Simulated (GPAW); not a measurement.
# Core-hole calculation of the Pd L₃ edge in BePd (Pm-3m), part 3 of 3

Aim: the near-edge shape at the Pd L₃ edge of BePd (Pm-3m), and what the core hole does to it.

GPAW 26.7.0; X-ray absorption from dipole matrix elements to empty bands, plane-wave PAW LDA.

So far. Step 5 (Spectrum with XCH, Pd atom 1): Main maxima below 30 eV (height): 1.2 eV (1.08), 6.2 eV (2.43), 15.6 eV (0.93) and 23.8 eV (1.23).  Step 6 (Spectrum with FCH, Pd atom 1): Against the first run the r.m.s. difference is 4 %. The highest intensity below 24 eV stays at 6.2 eV.

## 7. Spectrum with XCH, Pd atom 1

A test of how far the result depends on this setting.

Changed against the first core-hole run: broadening from Gaussian full width 2.25 eV up to 4 eV, rising linearly to 3.5 eV at 25 eV to Gaussian full width 0.5 eV up to 4 eV, rising linearly to 1.5 eV at 25 eV.

File xas.py:

```python
import numpy as np
from ase import Atoms
from ase.parallel import parprint, paropen
from gpaw import GPAW, PW, FermiDirac, Mixer, MixerDif, setup_paths
from gpaw.test import gen
setup_paths.insert(0, '.')
gen('Pd', name='fch2p', xcname='LDA', corehole=(2, 1, 1), write_xml=True)
from gpaw.mpi import world
world.barrier()

atoms = Atoms('Pd12Be12',
    cell=[[-5.626, 2.813, -2.813],
     [2.813, -5.626, -2.813],
     [-2.813, -5.626, 2.813]],
    scaled_positions=[[0.66666667, 0.70833333, 0.875],
     [0.66666667, 0.95833333, 0.125],
     [0, 0.875, 0.375],
     [0.33333333, 0.04166667, 0.875],
     [0.66666667, 0.20833333, 0.375],
     [0, 0.375, 0.875],
     [0.33333333, 0.79166667, 0.625],
     [0, 0.125, 0.625],
     [0.33333333, 0.29166667, 0.125],
     [0.66666667, 0.45833333, 0.625],
     [0, 0.625, 0.125],
     [0.33333333, 0.54166667, 0.375],
     [0, 0, 0],
     [0, 0.25, 0.25],
     [0.33333333, 0.16666667, 0.5],
     [0.66666667, 0.33333333, 0],
     [0, 0.5, 0.5],
     [0.33333333, 0.66666667, 0],
     [0.66666667, 0.08333333, 0.75],
     [0.33333333, 0.41666667, 0.75],
     [0.66666667, 0.58333333, 0.25],
     [0, 0.75, 0.75],
     [0.33333333, 0.91666667, 0.25],
     [0.66666667, 0.83333333, 0.5]],
    pbc=True)
atoms.calc = calc = GPAW(legacy_gpaw=True, mode=PW(430), xc='LDA', setups={0: 'fch2p'},
    kpts={'size': (3, 3, 3), 'gamma': True}, occupations=FermiDirac(0.1),
    charge=-1, mixer=Mixer(0.1, 5, 50), maxiter=150,
    convergence={'density': 0.0001}, txt='scf.txt')
energy = atoms.get_potential_energy() + calc.get_reference_energy()
ef = calc.get_fermi_level()
out = dict(energy=energy, fermi=ef, forces=atoms.get_forces().tolist())
parprint(f'all-electron energy {energy:.4f} eV, Fermi level {ef:.4f} eV')
ev = np.array([[calc.get_eigenvalues(k, s) for k in range(len(calc.get_ibz_k_points()))] for s in range(calc.get_number_of_spins())])
out['homo'], out['lumo'], out['counts'] = ev[ev < ef].max(), ev[ev > ef].min(), sorted(set((ev < ef).sum((0, 2)).tolist()))
out['filled'] = (ev[:, 0] < ef).sum(1).tolist()

from ase.units import Ha
from gpaw.xas import dipole_matrix_elements
nb = int(calc.get_number_of_electrons() / 2) + 221
top, nb = nb, nb + 8 + nb // 12
nscf = calc.fixed_density(kpts={'size': (3, 3, 3), 'gamma': True}, nbands=nb,
    convergence={'bands': top, 'eigenstates': 1e-5}, maxiter=60, txt='nscf.txt')
cell = atoms.cell.array
ops = [cell.T @ U.T @ np.linalg.inv(cell.T) for U in nscf.wfs.kd.symmetry.op_scc]
E = np.arange(-6, 34, 0.1)
fwhm = np.interp(E, [4, 25], [0.5, 1.5])
Y, X, zero, highest = 0, 0, 1e9, 1e9
for spin in range(nscf.get_number_of_spins()):
    wfs = nscf.wfs
    A = dipole_matrix_elements(wfs.setups[0])
    eps = np.zeros((wfs.kd.nibzkpts, nb))
    d = np.zeros((3, A.shape[1], wfs.kd.nibzkpts, nb), complex)
    for kpt in wfs.kpt_u:
        if kpt.s == spin and 0 in kpt.P_ani:
            eps[kpt.k] = kpt.eps_n * Ha
            d[:, :, kpt.k] = (kpt.weight * wfs.nspins / 2) ** 0.5 * np.inner(A, kpt.P_ani[0])
    world.sum(eps)
    world.sum(d)
    T = np.einsum('amkn,bmkn->abkn', d, d.conj()).real
    T = sum(np.einsum('ai,ijkn,bj->abkn', R, T, R) for R in ops) / len(ops)
    empty = eps > ef
    zero, highest = min(zero, eps[empty].min()), min(highest, eps[:, top - 1].min())
    lines = [(eps, T, empty)] if spin == 0 else lines + [(eps, T, empty)]
for eps, T, empty in lines:
    f = np.einsum('aakn->akn', T).reshape(3, -1)
    x = eps.ravel() - zero
    w = np.interp(x, E, fwhm) / 2.35482
    g = np.exp(-0.5 * ((E[:, None] - x) / w) ** 2) / (w * (2 * np.pi) ** 0.5)
    Y = Y + (f * empty.ravel()) @ g.T
    X = X + (f * ~empty.ravel()) @ g.T
out.update(E=E.round(2).tolist(), xas=Y.tolist(), xes=X.tolist(), zero=zero, valid=highest - zero, nk=len(eps), nb=nb)
for i in range(0, len(E), 10):
    parprint(f'{E[i]:7.2f}', *(f'{v:10.3e}' for v in Y[:, i]))
import json
with paropen('out.json', 'w') as f:
    json.dump(out, f)
```

Launch:

```
> OMP_NUM_THREADS=1 mpirun -n 4 gpaw python xas.py
```

Numbers of over 12 decimals in the logs are rounded to 6 here.

Log:

```text
Input parameters:
  charge: -1
  convergence: {density: 0.0001}
  kpts: {gamma: True,
         size: (3, 3, 3)}
  maxiter: 150
  mixer: {backend: pulay,
          beta: 0.1,
          method: separate,
          nmaxold: 5,
          weight: 50}
  mode: {ecut: 430.0,
         name: pw}
  occupations: {fixmagmom: False,
                name: fermi-dirac,
                width: 0.1}
  setups: {0: fch2p}

Initialize ...

[...]
*d    :     0.410604
--------------------------------

Diagonalizing with gridspacing h=0.050

state   all-electron     PAW
-------------------------------
5s:      -0.414986    -0.415297
4p:      -2.413100    -2.413438
4d:      -0.589396    -0.590147
*f:                   -0.016713
-------------------------------
all-electron energy -1646807.5328 eV, Fermi level 9.5824 eV
[...]
32.00  3.908e-06  3.896e-06  3.908e-06
  33.00  3.546e-06  3.599e-06  3.546e-06
[key lines of the parts left out:]
Converged after 20 iterations.
Dipole moment: (-0.024010, -0.087175, -0.086779) |e|*Ang
Free energy:   -132.250862
Fermi level: 9.58241
```

Elapsed: 7.4 min, on 4 MPI ranks of Arm Neoverse V2, shared host; peak memory 0.7 GiB; 30 min of CPU time.

| E (eV) | first run | this run |
| --- | --- | --- |
| -2.0 | 0.03 | 0.00 |
| -1.0 | 0.23 | 0.00 |
| 0.0 | 0.71 | 0.92 |
| 1.0 | 1.07 | 1.33 |
| 2.0 | 0.95 | 0.82 |
| 3.0 | 0.67 | 0.55 |
| 4.0 | 0.86 | 0.37 |
| 5.0 | 1.73 | 0.82 |
| 6.0 | 2.42 | 4.22 |
| 7.0 | 2.08 | 1.87 |
| 8.0 | 1.41 | 1.31 |
| 9.0 | 0.95 | 0.87 |
| 10.0 | 0.68 | 0.55 |
| 11.0 | 0.56 | 0.62 |
| 12.0 | 0.55 | 0.42 |
| 13.0 | 0.63 | 0.54 |
| 14.0 | 0.78 | 0.78 |
| 15.0 | 0.91 | 1.00 |
| 16.0 | 0.91 | 1.03 |
| 17.0 | 0.81 | 0.72 |
| 18.0 | 0.69 | 0.76 |
| 19.0 | 0.59 | 0.47 |
| 20.0 | 0.57 | 0.45 |
| 21.0 | 0.69 | 0.54 |
| 22.0 | 0.93 | 0.73 |
| 23.0 | 1.17 | 1.51 |
| 24.0 | 1.22 | 1.55 |
| 25.0 | 1.13 | 0.84 |
| 26.0 | 1.06 | 0.94 |
| 27.0 | 1.07 | 1.11 |
| 28.0 | 1.09 | 1.12 |
| 29.0 | 1.09 | 1.04 |
| 30.0 | 1.07 | 1.11 |
| 31.0 | 1.02 | 1.05 |
| 32.0 | 0.97 | 0.91 |

The scaled spectrum changes by 32 % r.m.s. The highest intensity below 24 eV goes from 6.2 eV (2.43) to 5.9 eV (4.29).

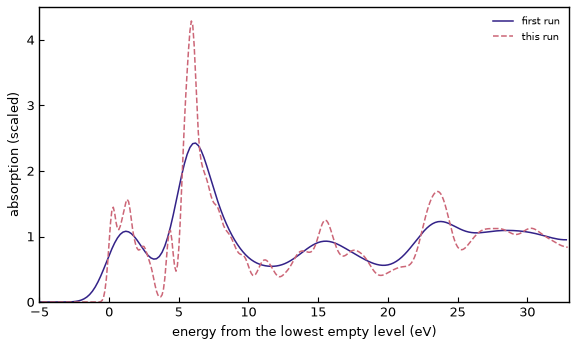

The effect of the change (broadening from Gaussian full width 2.25 eV up to 4 eV, rising linearly to 3.5 eV at 25 eV to Gaussian full width 0.5 eV up to 4 eV, rising linearly to 1.5 eV at 25 eV).

The photon energy of the zero moves by +0.00 eV.

## 8. With and without the hole

Both curves are counted from their own zero, so only the shift of weight within the empty states shows.

| E (eV) | no hole | XCH |
| --- | --- | --- |
| -2.0 | 0.07 | 0.03 |
| -1.0 | 0.45 | 0.23 |
| 0.0 | 1.14 | 0.71 |
| 1.0 | 1.56 | 1.07 |
| 2.0 | 1.36 | 0.95 |
| 3.0 | 0.79 | 0.67 |
| 4.0 | 0.73 | 0.86 |
| 5.0 | 1.33 | 1.73 |
| 6.0 | 2.04 | 2.42 |
| 7.0 | 2.17 | 2.08 |
| 8.0 | 1.67 | 1.41 |
| 9.0 | 1.12 | 0.95 |
| 10.0 | 0.75 | 0.68 |
| 11.0 | 0.53 | 0.56 |
| 12.0 | 0.49 | 0.55 |
| 13.0 | 0.58 | 0.63 |
| 14.0 | 0.69 | 0.78 |
| 15.0 | 0.71 | 0.91 |
| 16.0 | 0.70 | 0.91 |
| 17.0 | 0.69 | 0.81 |
| 18.0 | 0.63 | 0.69 |
| 19.0 | 0.55 | 0.59 |
| 20.0 | 0.47 | 0.57 |
| 21.0 | 0.48 | 0.69 |
| 22.0 | 0.64 | 0.93 |
| 23.0 | 0.88 | 1.17 |
| 24.0 | 1.01 | 1.22 |
| 25.0 | 0.99 | 1.13 |
| 26.0 | 0.90 | 1.06 |
| 27.0 | 0.82 | 1.07 |
| 28.0 | 0.84 | 1.09 |
| 29.0 | 0.89 | 1.09 |
| 30.0 | 0.89 | 1.07 |
| 31.0 | 0.84 | 1.02 |
| 32.0 | 0.80 | 0.97 |

With each curve scaled to its own mean, the area from −2 to 6 eV with the hole is 7.4 against 8.4, and the centre of weight from −1 to 20 eV moves by +0.7 eV (first and strongest maxima below 20 eV: 1.2 eV (1.57), 6.6 eV (2.22) and 14.8 eV (0.71) without the hole, 1.2 eV (1.08), 6.2 eV (2.43) and 15.6 eV (0.93) with it): the near-edge weight falls against the higher-lying part.

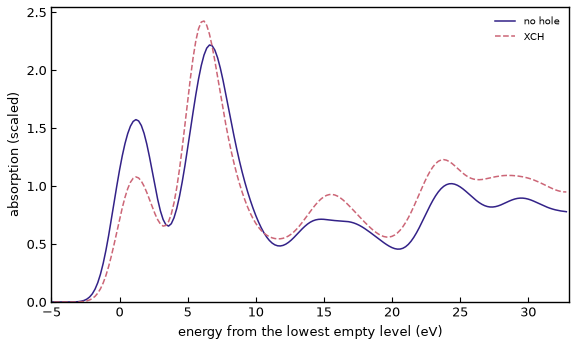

The Pd L₃ edge with and without the core hole, each from its own zero; the highest intensity below 24 eV lies at 6.2 eV with the hole.

## 9. Summary of results

```
absorber and edge             : Pd L₃, atom 1 of the ground-state input (counted from 1)
surroundings                  : 8 Be at 2.44 Å and 6 Pd at 2.81 Å (cube and octahedron, as in bcc, site symmetry m-3m)
highest intensity below 24 eV : 6.2 eV above the zero, height 2.43
```

The Pd L₃ edge of atom 1, with 8 Be at 2.44 Å and 6 Pd at 2.81 Å (cube and octahedron, as in bcc, site symmetry m-3m), has its highest intensity of the first 24 eV at 6.2 eV above the zero, 2.4 times the mean level of the first 20 eV (Gaussian full width 2.25 eV up to 4 eV, rising linearly to 3.5 eV at 25 eV). With each curve scaled to its own mean, the area from −2 to 6 eV with the hole is 7.4 against 8.4, and the centre of weight from −1 to 20 eV moves by +0.7 eV (first and strongest maxima below 20 eV: 1.2 eV (1.57), 6.6 eV (2.22) and 14.8 eV (0.71) without the hole, 1.2 eV (1.08), 6.2 eV (2.43) and 15.6 eV (0.93) with it): the near-edge weight falls against the higher-lying part. Changing the core hole to FCH alters the shape by 4 % r.m.s., so the result is insensitive to this choice. Changing the broadening from Gaussian full width 2.25 eV up to 4 eV, rising linearly to 3.5 eV at 25 eV to Gaussian full width 0.5 eV up to 4 eV, rising linearly to 1.5 eV at 25 eV alters the shape by 32 % r.m.s., so the choice matters here. Only the L₃ part is meant: spin–orbit coupling of the core level isn't computed and the L₂ copy isn't added. The script folds with a Gaussian, whereas the core hole's own line is a Lorentzian, so the onset is too steep and the first peak too high. The mesh is coarse (0.37 Å⁻¹ between points), so small maxima may be mesh ripples. Lifetime broadening is put in by hand, and intensities beyond about 20 eV depend on it and on the partial waves. The structure is a published determination, not relaxed.

[Banner, clock and machine lines of the logs are left out without a mark of their own.]

[Logs are printed without paths, hosts, clocks, repeated set-up lines and the standing remarks that a program may print on its own settings, such as how far it seeks lower states.]

[Hosts, paths, dates, database ids (printed as entryN), source tags and the programs' standing remarks are cut or masked in the printed files.]

[Lists of maxima count a maximum above −3 eV only where it reaches 4 % of the highest in the window and stands out from its surroundings by 2 % of it (1.5 % where it reaches 55 %); shoulders and weaker maxima are passed over, and of the rest the first, up to two pre-edge ones and the few strongest are named.]
